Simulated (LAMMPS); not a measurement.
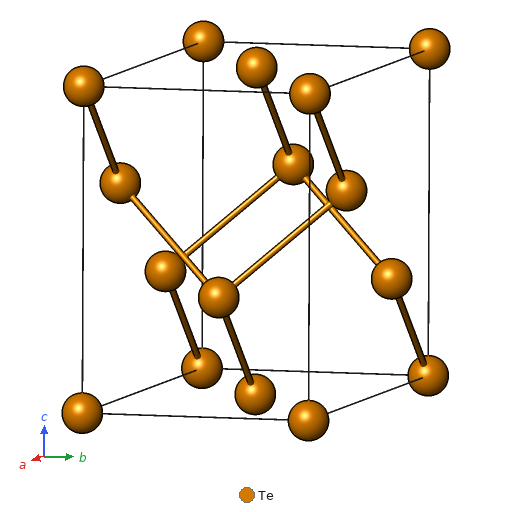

System: Te, space group C2/m (No. 12). The picture shows the conventional cell.

The given structure:
```cif
data_structure
_symmetry_space_group_name_H-M 'P 1'
_symmetry_Int_Tables_number 1
_cell_length_a 4.3829
_cell_length_b 4.3829
_cell_length_c 5.9768
_cell_angle_alpha 90.788
_cell_angle_beta 90.788
_cell_angle_gamma 58.699
_cell_volume 98.09
loop_
_atom_site_label
_atom_site_type_symbol
_atom_site_fract_x
_atom_site_fract_y
_atom_site_fract_z
_atom_site_occupancy
Te1 Te 0.00000 0.00000 0.00000 1
Te2 Te 0.30945 0.30945 0.33881 1
Te3 Te 0.69055 0.69055 0.66119 1
```

Computed with LAMMPS 22 Jul 2025 update 4: interatomic potential or force field; energies at scaled volumes of the given cell, shape and fractions fixed unless a setting frees them, counted from the fit's minimum, third-order Birch-Murnaghan fit.

- method: analytic-bond-order
- potentials: CdZnTe_v2.bop.table

Predict the energy and pressure against volume. The volume takes the values 30.73, 31.39, 32.04, 32.70, 33.35, 34.00, 34.66 Å³/atom.

A third-order Birch–Murnaghan fit gives V0 = 34.27 Å³/atom, B0 = 52.9 GPa and B′ = 4.7. The energy is 73.98 meV/atom at volume 30.73 Å³/atom and 0.69 meV/atom at 34.66 Å³/atom; the lowest computed point is at volume 34.00 Å³/atom (0.40 meV/atom), and no other minimum shows. The pressure falls from 7.42 GPa at volume 30.73 Å³/atom to −0.58 GPa at 34.66 Å³/atom, and changes sign near 34.31 Å³/atom.

| volume (Å³/atom) | energy (meV/atom) | pressure (GPa) |
| --- | --- | --- |
| 30.73 | 73.98 | 7.42 |
| 31.39 | 47.24 | 5.71 |
| 32.04 | 27.13 | 4.17 |
| 32.70 | 13.00 | 2.78 |
| 33.35 | 4.25 | 1.53 |
| 34.00 | 0.40 | 0.52 |
| 34.66 | 0.69 | −0.58 |

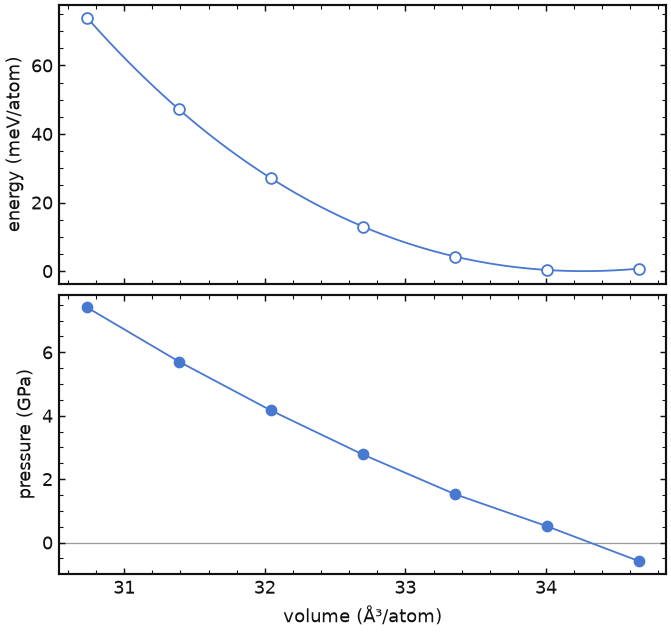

Keep in mind: shape and atomic fractions are frozen while scaling, which makes layered, chain and framework solids too stiff.

The LAMMPS run behind this took 0.18 s of wall time on one thread of Arm Neoverse N1. Command: `lmp -in in.lammps -log none -nocite`. The host was shared, so the time is rough.
